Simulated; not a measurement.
# How the atoms sit in LaRu₂

LaRu₂, cubic, space group Fd3̄m (No. 227); a = 7.626 Å. Cell and atoms were relaxed with PBE with D3(BJ) dispersion.

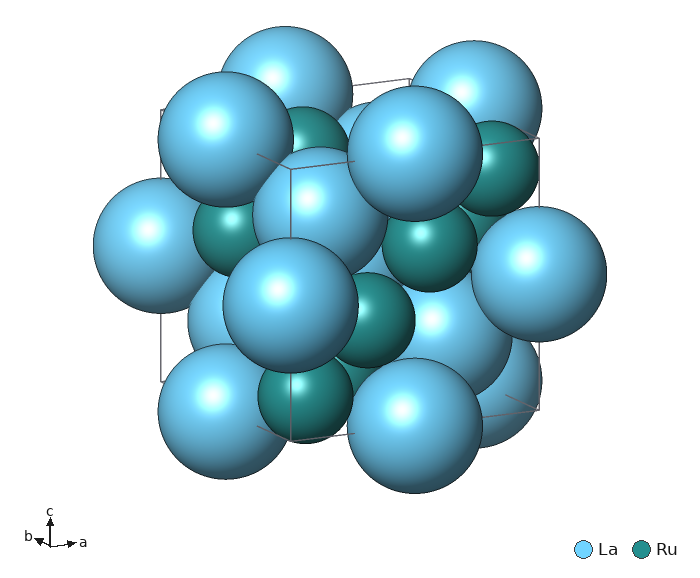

Balls are drawn so that nearest neighbours touch.

Around each La lie four La, at the corners of a regular tetrahedron, 3.30 Å away. Each Ru has six La and six Ru neighbours, six at 2.70 Å and six at 3.16 Å, at the corners of a distorted icosahedron.

With 8 formula units in a cell of 443.5 Å³ the density is 10.21 g/cm³.

The run (cell relaxation, PBE+D3(BJ), LaRu2, 6 atoms, k-mesh 8×8×8, cutoff 420 eV) took 24 s on 4 threads of Arm Neoverse V1, shared host.
